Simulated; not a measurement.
## CrB2: Hubbard U from linear response

Wanted: U for Cr in CrB2 without fitting to experiment, with its cost and its spread between recipes.

Method: functionals named at each step; plane waves, collinear spin, no spin–orbit coupling.

## (1) Set-up

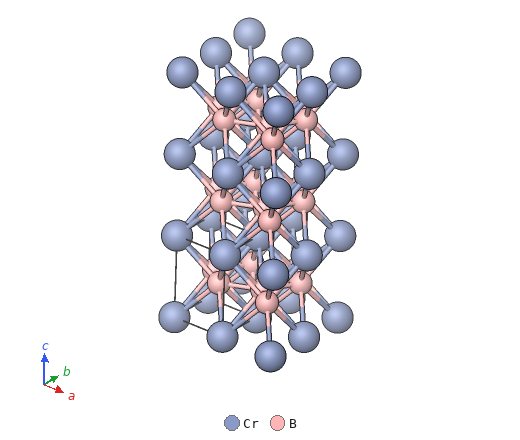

The starting structure, seen slightly off an axis (chromium light blue, boron pink). 2×2×3 cells are drawn. Some periodic images of atoms are drawn too.

## (2) The magnetic state

The response depends on the magnetic state, so a state is chosen first.

3 starts were run under PBE; the lowest per atom is taken, and its run is shown. Energies are taken at zero occupation width.

Input file input.yaml:

```yaml
crystal:
  lattice:
    - [2.97, 0.0, 0.0]
    - [-2.97, 5.144190898, 0.0]
    - [0.0, 0.0, 3.07]
  atoms:
    - { symbol: Cr, position: [0.0, 0.0, 0.0], spin: 2.5 }
    - { symbol: Cr, position: [0.0, 0.5, 0.0], spin: -2.5 }
    - { symbol: B, position: [0.333333333, 0.3333333335, 0.5] }
    - { symbol: B, position: [0.333333333, 0.8333333335, 0.5] }
    - { symbol: B, position: [0.666666667, 0.1666666665, 0.5] }
    - { symbol: B, position: [0.666666667, 0.6666666665, 0.5] }
magnetization:
  spin_polarized: true
kpoints:
  mp_grid: { grid: [16, 8, 13] }
hamiltonian:
  xc: pbe
scf:
  occupations: { method: fermi_dirac, width: 0.09 }
output:
  eigenvalues: true
  write_density: true
  write_potential: true
  elf: true
  volumetric_format: npy
```

Launch:

```
> dft run input.yaml --threads 4 --pin off --max-ram 8192MiB --backend cpu --events-out ev --progress --plain --runs-dir out
```

Numbers of over 12 decimals in the logs are rounded to 6 here.

What it wrote:

```text
Engine: dft, aarch64-unknown-linux-gnu
Pseudopotentials: kind: paw
Pseudopotential: Cr, paw, valence charge 14, recommended cutoff 420 eV (normal), Cr.paw
Pseudopotential: B, paw, valence charge 3, recommended cutoff 420 eV (normal), B.paw
Functional definition: PBE
  parameter kappa = 0.804
  parameter beta = 0.066725
  exchange = pbe_x(kappa = kappa, mu = beta*pi^2/3)
  correlation = pbe_c(beta = beta)
Crystal: 6 atoms, lattice volume = 46.904 Å³
Basis set: ecut = 420 eV, 895 PW (Γ)
Bands: 29, of which v1, the nominal top of the filled ones, is band 20 counted from 1 (19 counted from 0)
Symmetry: 8 space group operations
Space group: Pmmm (ITA 47), of the structure as read, at distance tolerance 3.6e-5 Å
Magnetic group: BNS 47.255 (UNI 353), of the structure as read, at distance tolerance 3.6e-5 Å
k-points: 287 of 1664
Non-local potential: Cr, projectors of the file, l = 0: 3, l = 1: 2, l = 2: 3, l = 3: 1
Non-local potential: B, projectors of the file, l = 0: 2, l = 1: 2, l = 2: 1
PAW form: soft (Blöchl's): semilocal exchange-correlation on the pseudo side does not see the compensation charge
PAW one-centre angular grid: Cr, 590 points (default); XC on 64 Gauss nodes
PAW one-centre angular grid: B, 110 points (default); XC on 64 Gauss nodes
Initial density: superposition of atomic densities (chi_scale 0.1, normalization cell)
Starting moments: Σ|m| = 5 μB on 2 of 6 sites
Starting magnetic order: antiferromagnet; a translation exchanges its spin sublattices: spin-degenerate at every k-point
Initial wavefunctions: pseudopotential atomic-orbital guess
[...]
SCF converged after 11 iterations
Magnetization: 0.0000 μB (20.0000 up, 20.0000 down)
Absolute magnetization: 2.8928 μB (∫|ρ↑−ρ↓|, with the PAW one-centre terms)
Spin contamination: 1.0242 ħ² per cell (⟨S²⟩ above its minimum at these occupations)
Per-site moments (μB) at R_I (Å): [(1.246254, 0.949335), (-1.246254, 0.949335), (0.0067983, 0.707326), (-0.0067983, 0.707326), (-0.0067983, 0.707326), (0.0067983, 0.707326)]
Free energy (F): -7381.311444 eV
Harris-Foulkes:  -7381.311444 eV  (|F-HF|=9.30e-9)
Internal energy: -7381.229980 eV  (E = F + TS)
E sigma→0 (E₀):  -7381.270712 eV
Entropy (-TS):   -0.081465 eV (-13.577 meV/atom)
Fermi energy:    16.526439 eV
--- Per-component energies (eV) ---
  E_band       = -277.755067
  E_kinetic    = 890.896970
  E_local      = -2928.434786  (includes V_loc(G=0)·N_el)
  E_nonlocal   = 204.346955
  E_hartree    = 1280.848800
  E_xc         = -411.570182
  E_vxc        = -513.868643  (∫ρ·V_xc dr)
  E_paw        = -2706.611084  (= ΣΔE_a)
  E_vpaw       = -492.387862  (= ΣTr[D̂ρ^β])
  E_aug_tail   = 0.000809  (compensation charges beyond the density's cutoff)
  E_ewald      = -3710.707461
  E_smearing   = -0.081465  (= −TS)
  E_closure    = 0.000000  (closes the sum)
  Σ components = -7381.311444   (vs F -7381.311444, Δ=0.00e0)
--- Band table (eV; the first three rows and the last of 574) ---
  k-point 0 ↑: bands = [... 16 lower, 13.7128, 13.7480, 15.8471, 16.4590, 16.7649, 16.9222, 17.6368, 18.9376, ... 5 higher]
  k-point 1 ↑: bands = [... 16 lower, 13.3000, 14.4424, 15.9347, 16.3171, 16.7367, 16.9229, 17.5610, 18.8004, ... 5 higher]
  k-point 2 ↑: bands = [... 16 lower, 13.3116, 15.0116, 15.8777, 15.9702, 16.9183, 16.9697, 17.3936, 18.4250, ... 5 higher]
  k-point 286 ↓: bands = [... 16 lower, 12.3918, 12.9495, 16.1182, 16.9318, 17.9099, 18.1109, 18.2270, 18.8395, ... 5 higher]
```

Elapsed: 9.7 s, on 4 threads of Arm Neoverse V2, shared host; peak memory 0.77 GiB.

```csv
start,atoms,final state,energy (meV an atom)
parallel +,3,ferromagnetic,15.4
"compensated q=(0,1/2,0) +−",6,antiferromagnetic,0.0
"compensated q=(0,1/2,1/2) +−",6,antiferromagnetic,17.9
```

Spin moment in the sphere by atom:

```csv
atom,spin moment in the sphere (μB)
Cr1,1.25
Cr2,-1.25
B3,0.01
B4,-0.01
B5,-0.01
B6,0.01
```

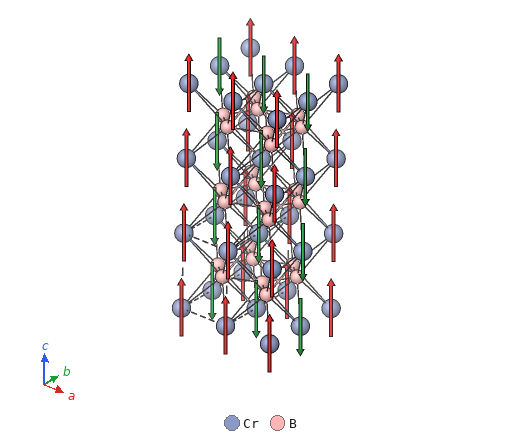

Spin moment in the sphere as arrows, the longest 1.25 μB. Up and down stand for the sign. Arrows give size and sign along the axis of quantisation, drawn up and down the page. The two directions have two colours. 2×1×3 cells are drawn. Some periodic images of atoms are drawn too.

Spin density of the compensated q=(0,1/2,0) +− start:

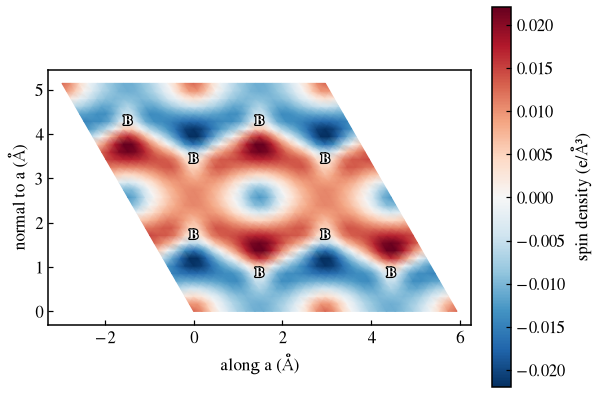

Spin density in the ab plane at fractional z = 0.500, with atoms of B within 0.2 Å of it.

## (3) PBE

A run without U, to see what the plain functional makes of this start.

Input file input.yaml:

```yaml
crystal:
  lattice:
    - [2.97, 0.0, 0.0]
    - [-2.97, 5.144190898, 0.0]
    - [0.0, 0.0, 3.07]
  atoms:
    - { symbol: Cr, position: [0.0, 0.0, 0.0], spin: 1.4 }
    - { symbol: Cr, position: [0.0, 0.5, 0.0], spin: -1.4 }
    - { symbol: B, position: [0.333333333, 0.3333333335, 0.5] }
    - { symbol: B, position: [0.333333333, 0.8333333335, 0.5] }
    - { symbol: B, position: [0.666666667, 0.1666666665, 0.5] }
    - { symbol: B, position: [0.666666667, 0.6666666665, 0.5] }
magnetization:
  spin_polarized: true
kpoints:
  mp_grid: { grid: [16, 8, 13] }
hamiltonian:
  xc: pbe
scf:
  occupations: { method: fermi_dirac, width: 0.1 }
output:
  eigenvalues: true
```

What it wrote:

```text
[...]
Crystal: 6 atoms, lattice volume = 46.904 Å³
Basis set: ecut = 420 eV, 895 PW (Γ)
Bands: 28, of which v1, the nominal top of the filled ones, is band 20 counted from 1 (19 counted from 0)
Symmetry: 8 space group operations
[...]
k-points: 287 of 1664
[...]
Starting moments: Σ|m| = 2.8 μB on 2 of 6 sites
[...]
SCF iter   1: F=—  HF=-7390.922111 eV  |F-HF|=—  |Δ(HF+E_count)|=         —  Δρ=1.49e-1 (↑1.49e-1 ↓1.49e-1)  dr2=4.77e1  dr2_m=1.12e0  M=0.000 μB ∫|m|=0.985 μB  β_m=0.30  ethr=3.10e-3  ⟨swp⟩=5.5  Hψ=31221  notcnv=0
[...]
SCF iter  11: F=-7381.321024 eV  HF=-7381.321024 eV  |F-HF|=4.64e-9  |Δ(HF+E_count)|=   6.95e-9  Δρ=1.57e-6 (↑1.57e-6 ↓1.57e-6)  dr2=5.48e-9  dr2_m=1.39e-10  M=0.000 μB ∫|m|=2.885 μB  ethr=1.95e-11  ⟨swp⟩=1.4  Hψ=24659  notcnv=0
SCF 1 converged in 11 iterations: F = -7381.321024 eV  dr2 = 5.48e-9
[...]
SCF converged after 11 iterations
Magnetization: 0.0000 μB (20.0000 up, 20.0000 down)
Absolute magnetization: 2.8858 μB (∫|ρ↑−ρ↓|, with the PAW one-centre terms)
[...]
Per-site moments (μB) at R_I (Å): [(1.243264, 0.949335), (-1.243264, 0.949335), (0.00680909, 0.707326), (-0.00680909, 0.707326), (-0.00680909, 0.707326), (0.00680909, 0.707326)]
Free energy (F): -7381.321024 eV
[...]
Internal energy: -7381.219898 eV  (E = F + TS)
E sigma→0 (E₀):  -7381.270461 eV
Entropy (-TS):   -0.101126 eV (-16.854 meV/atom)
Fermi energy:    16.525606 eV
[...]
--- Band table (eV; the first three rows and the last of 574) ---
  k-point 0 ↑: bands = [... 16 lower, 13.7129, 13.7454, 15.8459, 16.4583, 16.7633, 16.9235, 17.6361, 18.9384, ... 4 higher]
  k-point 1 ↑: bands = [... 16 lower, 13.2994, 14.4412, 15.9335, 16.3165, 16.7352, 16.9243, 17.5601, 18.8012, ... 4 higher]
  k-point 2 ↑: bands = [... 16 lower, 13.3114, 15.0107, 15.8765, 15.9696, 16.9199, 16.9684, 17.3922, 18.4257, ... 4 higher]
  k-point 286 ↓: bands = [... 16 lower, 12.3938, 12.9487, 16.1191, 16.9326, 17.9109, 18.1114, 18.2216, 18.8385, ... 4 higher]
```

Elapsed: 9.3 s, on 4 threads; peak memory 0.76 GiB; 34 s of CPU time.

Numbers from this step:

```
magnetization  : 0 μB
final state    : antiferromagnetic
largest moment : 1.243 μB
```

## (4) PBE, one cell

The cheapest recipe shifts the site in the one cell.

Edit input.yaml of step 3 so:

```diff
@@ -15,5 +15,8 @@
 kpoints:
-  mp_grid: { grid: [16, 8, 13] }
+  mp_grid: { grid: [12, 6, 9] }
 hamiltonian:
   xc: pbe
+  hubbard:
+    sites: [{ species: Cr, l: d, u_eff: linear-response }]
+    projectors: ortho-atomic
 scf:
```

What it wrote:

```text
[...]
davidson cushion auto → off  (block headroom 8 ≥ Hubbard manifold empty extent 5; pin scf.eigensolver.cushion to override)
LR-U cycle 1: input U_eff = [0.000, 0.000] eV
Crystal: 6 atoms, lattice volume = 46.904 Å³
Basis set: ecut = 420 eV, 895 PW (Γ)
Bands: 28, of which v1, the nominal top of the filled ones, is band 20 counted from 1 (19 counted from 0)
Symmetry: 8 space group operations
[...]
k-points: 125 of 648
[...]
Starting moments: Σ|m| = 2.8 μB on 2 of 6 sites
[...]
SCF iter   1: F=—  HF=-7393.873330 eV  |F-HF|=—  |Δ(HF+E_count)|=         —  Δρ=1.82e-1 (↑1.82e-1 ↓1.82e-1)  dr2=7.27e1  dr2_m=1.66e0  M=0.000 μB ∫|m|=1.257 μB  β_m=0.30  ethr=1.00e-1  ⟨swp⟩=3.4  Hψ=10369  notcnv=0
[...]
SCF iter   7: F=—  HF=-7381.300623 eV  |F-HF|=—  |Δ(HF+E_count)|=   7.85e-3  Δρ=1.59e-3 (↑1.59e-3 ↓1.59e-3)  dr2=3.76e-4  dr2_m=9.40e-4  M=0.000 μB ∫|m|=2.652 μB  β_m=0.30  ethr=6.31e-6  ⟨swp⟩=3.9  Hψ=8624  notcnv=0  defer=2
[...]
spin-set hold released at iteration 7 (site moments contracting): the magnetisation degrees of freedom join the quasi-Newton model from the next iteration; the mixer history was flushed
SCF iter   8: F=—  HF=-7381.309101 eV  |F-HF|=—  |Δ(HF+E_count)|=   8.48e-3  Δρ=1.84e-3 (↑1.84e-3 ↓1.84e-3)  dr2=4.59e-4  dr2_m=1.30e-3  M=0.000 μB ∫|m|=2.672 μB  β_m=0.55  ethr=9.41e-7  ⟨swp⟩=3.9  Hψ=7719  notcnv=0  defer=2
[...]
SCF iter  18: F=-7381.321018 eV  HF=-7381.321018 eV  |F-HF|=0.00e0  |Δ(HF+E_count)|=  3.64e-11  Δρ=8.26e-8 (↑8.26e-8 ↓8.26e-8)  dr2=1.81e-12  dr2_m=2.34e-12  M=0.000 μB ∫|m|=2.877 μB  ethr=1.00e-12  ⟨swp⟩=2.2  Hψ=6250  notcnv=0
SCF 1 converged in 18 iterations: F = -7381.321018 eV  dr2 = 1.81e-12
[...]
Starting moments: Σ|m| = 2.8 μB on 2 of 6 sites; this step starts from the density that it was given
[...]
the translation (0, 0.5, 0) carries every atom to within crystal.symmetry.tolerance of an atom of its element with the starting moment reversed, but both spin channels are solved: the Hamiltonian holds a term that the translation does not carry onto itself
[...]
SCF 2 converged in 13 iterations: F = -7381.257517 eV  dr2 = 8.05e-13
[...]
SCF 3 converged in 13 iterations: F = -7381.384543 eV  dr2 = 6.07e-13
LR-U cycle 1: largest |computed − input| of the U and V asked for = 5.5361 eV
LR-U result after 1 cycle(s), on one cell, whose images are shifted too, at d_alpha = 0.0125 eV:
  orbit [0]: n₀ = 5.0811, χ₀ = -0.9724 eV⁻¹, χ = -0.1498 eV⁻¹, U = 5.536 eV, projected Ū = 5.536 eV over the magnetic orbit of site 0 (written back: yes)
[...]
Signs of the perturbation — the screened responses to the two lie 0.01 % off their mean on orbit [0]
[...]
SCF 4 converged in 18 iterations: F = -7372.096691 eV  dr2 = 1.22e-8
SCF converged after 18 iterations
Magnetization: 0.0000 μB (20.0000 up, 20.0000 down)
Absolute magnetization: 7.2147 μB (∫|ρ↑−ρ↓|, with the PAW one-centre terms)
[...]
Per-site moments (μB) at R_I (Å): [(2.976985, 0.949335), (-2.976985, 0.949335), (0.040974, 0.707326), (-0.040974, 0.707326), (-0.040974, 0.707326), (0.040974, 0.707326)]
Free energy (F): -7372.096691 eV
[...]
Internal energy: -7372.047855 eV  (E = F + TS)
E sigma→0 (E₀):  -7372.072273 eV
Entropy (-TS):   -0.048836 eV (-8.139 meV/atom)
Fermi energy:    16.407925 eV
[...]
--- Band table (eV; the first three rows and the last of 250) ---
  k-point 0 ↑: bands = [... 16 lower, 13.7945, 14.5766, 15.2740, 16.5748, 17.5138, 18.4843, 19.4999, 19.9811, ... 4 higher]
  k-point 1 ↑: bands = [... 16 lower, 13.3826, 14.8297, 15.3598, 16.5190, 17.0146, 18.6389, 19.3237, 19.4889, ... 4 higher]
  k-point 2 ↑: bands = [... 16 lower, 13.1238, 15.1271, 15.2202, 16.0536, 16.3441, 18.2012, 19.3539, 19.4668, ... 4 higher]
  k-point 124 ↓: bands = [... 16 lower, 11.6491, 13.2605, 14.1504, 14.8951, 17.2280, 18.0169, 19.6940, 21.3348, ... 4 higher]
Occupation matrices written to <dir>
```

Run time: 22 s. Hardware: 4 threads; peak memory 0.69 GiB.

Bare and screened response, and U:

```csv
site,electrons,χ₀ (1/eV),χ (1/eV),U (eV)
Cr1,5.081,-0.9724,-0.1498,5.54
Cr2,5.081,-0.9724,-0.1498,5.54
```

For Cr1 the on-site elements alone give 1/χ₀ − 1/χ = 5.65 eV, the inverses of the full matrices 5.09 eV, and the program reports 5.54 eV, after an interpolation towards a dense mesh that it makes on unshifted meshes and on single cells of several shells. The state, moments and gap printed next belong to the closing SCF at this U.

Numbers from this step:

| Quantity | Value |
| --- | --- |
| magnetization | 0 μB |
| final state | antiferromagnetic |
| largest moment | 2.977 μB |

U on Cr is 5.54 eV. All images of the site are shifted together here, so the value is not converged.

## (5) PBE, q-mesh 2×1×2

A mesh of wavevectors stands for a supercell in which the shifted site is farther from its images.

Edit input.yaml of step 4 so:

```diff
@@ -15,3 +15,3 @@
 kpoints:
-  mp_grid: { grid: [12, 6, 9] }
+  mp_grid: { grid: [12, 6, 10] }
 hamiltonian:
@@ -21,2 +21,3 @@
     projectors: ortho-atomic
+    lr: { qmesh: [2, 1, 2] }
 scf:
```

What it wrote:

```text
[...]
LR-U cycle 1: input U_eff = [0.000, 0.000] eV
Crystal: 6 atoms, lattice volume = 46.904 Å³
Basis set: ecut = 420 eV, 895 PW (Γ)
Bands: 28, of which v1, the nominal top of the filled ones, is band 20 counted from 1 (19 counted from 0)
Symmetry: 8 space group operations
[...]
k-points: 150 of 720
[...]
Starting moments: Σ|m| = 2.8 μB on 2 of 6 sites
[...]
SCF iter   1: F=—  HF=-7393.868091 eV  |F-HF|=—  |Δ(HF+E_count)|=         —  Δρ=1.82e-1 (↑1.82e-1 ↓1.82e-1)  dr2=7.28e1  dr2_m=1.66e0  M=0.000 μB ∫|m|=1.255 μB  β_m=0.30  ethr=1.00e-1  ⟨swp⟩=3.4  Hψ=12477  notcnv=0
[...]
SCF iter  18: F=-7381.320765 eV  HF=-7381.320765 eV  |F-HF|=9.09e-13  |Δ(HF+E_count)|=  4.37e-11  Δρ=8.90e-8 (↑8.90e-8 ↓8.90e-8)  dr2=2.30e-12  dr2_m=2.78e-12  M=0.000 μB ∫|m|=2.877 μB  ethr=1.00e-12  ⟨swp⟩=2.3  Hψ=7512  notcnv=0
SCF 1 converged in 18 iterations: F = -7381.320765 eV  dr2 = 2.30e-12
[...]
LR-U reference ψ shed before the perturbed-orbit SCFs — 0.11 GiB of wavefunction and exchange-operator storage released
NSCF: frozen V_eff on 150 k-points
[...]
DFPT response loops at q = (0, 0, 0) (fractional): preconditioner auto → Kerker (q_TF=auto, 2.657 Å⁻¹) (partly filled bands, converged f_vac=0.000); β = 1.00, the filter's whole step (`scf.mixing.beta` (0.30) is not read by the response loops under this deck's `scf.mixing.preconditioner`; to damp them name `kerker` or `kerker_dos`, under which they read `scf.mixing.beta`, and type it under 1.00, their step now; both keys bind the ground state too); Broyden in place of MSR1
[...]
LR-U cycle 1: largest |computed − input| of the U and V asked for = 5.4837 eV
LR-U result after 1 cycle(s), on the 2×1×2 q mesh at shift [0, 0, 0]:
[...]
q = [0.0000, 0.0000, 0.0000], weight 0.2500: sites [0] shifted on 150 pairs of k-points with 28 bands, 9 passes, the loops' stops and last bands leave some 5.9e-5 eV⁻¹ in χ
[...]
SCF 2 converged in 20 iterations: F = -7372.160218 eV  dr2 = 4.57e-9
SCF converged after 20 iterations
Magnetization: 0.0000 μB (20.0000 up, 20.0000 down)
Absolute magnetization: 7.1952 μB (∫|ρ↑−ρ↓|, with the PAW one-centre terms)
[...]
Per-site moments (μB) at R_I (Å): [(2.969797, 0.949335), (-2.969797, 0.949335), (0.040777, 0.707326), (-0.040777, 0.707326), (-0.040777, 0.707326), (0.040777, 0.707326)]
Free energy (F): -7372.160218 eV
[...]
Internal energy: -7372.109232 eV  (E = F + TS)
E sigma→0 (E₀):  -7372.134725 eV
Entropy (-TS):   -0.050986 eV (-8.498 meV/atom)
Fermi energy:    16.410076 eV
[...]
--- Band table (eV; the first three rows and the last of 300) ---
  k-point 0 ↑: bands = [... 16 lower, 13.7942, 14.5883, 15.2642, 16.5775, 17.5028, 18.4706, 19.4712, 19.9810, ... 4 higher]
  k-point 1 ↑: bands = [... 16 lower, 13.4372, 14.8015, 15.3491, 16.5326, 17.0904, 18.6052, 19.3186, 19.5545, ... 4 higher]
  k-point 2 ↑: bands = [... 16 lower, 13.1457, 15.0957, 15.2593, 16.2455, 16.3918, 18.3736, 19.2818, 19.3566, ... 4 higher]
  k-point 149 ↓: bands = [... 16 lower, 11.5757, 13.2220, 14.1808, 14.9158, 17.1582, 18.0497, 19.7645, 21.3294, ... 4 higher]
Occupation matrices written to <dir>
```

Run time: 97 s. Hardware: 4 threads; peak memory 1.1 GiB.

Site by site:

```csv
site,electrons,χ₀ (1/eV),χ (1/eV),U (eV)
Cr1,5.081,-1.346,-0.1601,5.48
Cr2,5.081,-1.346,-0.1601,5.48
```

For Cr1 the on-site elements alone give 1/χ₀ − 1/χ = 5.50 eV, the inverses of the full matrices 5.36 eV, and the program reports 5.48 eV, after an interpolation towards a dense mesh that it makes on unshifted meshes and on single cells of several shells. The state, moments and gap printed next belong to the closing SCF at this U.

Read from the output:

```yaml
magnetization: 0 μB
final_state: antiferromagnetic
largest_moment: 2.97 μB
```

U on Cr is 5.48 eV here against 5.54 eV (-0.9 %) in the run that differs in the way the response is sampled and in its k-mesh (PBE, one cell), at 4.4 times its CPU time.

## (6) PBE, q-mesh 2×2×2

This input is changed on purpose, to see how the response run answers a poor choice.

Edit input.yaml of step 5 so:

```diff
@@ -15,3 +15,3 @@
 kpoints:
-  mp_grid: { grid: [12, 6, 10] }
+  mp_grid: { grid: [16, 8, 14] }
 hamiltonian:
@@ -21,5 +21,7 @@
     projectors: ortho-atomic
-    lr: { qmesh: [2, 1, 2] }
+    lr: { qmesh: [2, 2, 2] }
+    lr_supercell: 2
 scf:
   occupations: { method: fermi_dirac, width: 0.1 }
+  max_iter: 100
 output:
```

What it wrote:

```text
Error: hamiltonian.hubbard.lr.qmesh with hamiltonian.hubbard.lr_supercell — the two are ways to one end, a shift with its images far off; keep one of them
```

Run time: 0.02 s. Hardware: 4 threads; peak memory 0.031 GiB.

The input was rejected at the start.

The program's message: “Error: hamiltonian.hubbard.lr.qmesh with hamiltonian.hubbard.lr_supercell — the two are ways to one end, a shift with its images far off; keep one of them”

The fault put into the input: a supercell beside a q mesh.

(Part 1 of 2 ends here.)

[Logs and program files are shortened in this print: banners, set-up blocks, solver, clock and traceback lines can be left out without a mark of their own.]

[Logs are printed without paths, hosts, clocks, repeated set-up lines and the standing remarks that a program may print on its own settings, such as how far it seeks lower states.]

[Hosts, paths, dates, database ids (printed as entryN), source tags and the programs' standing remarks are cut or masked in the printed files.]

[Where a cell is said to come from a database of computed structures, the database is the Materials Project.]
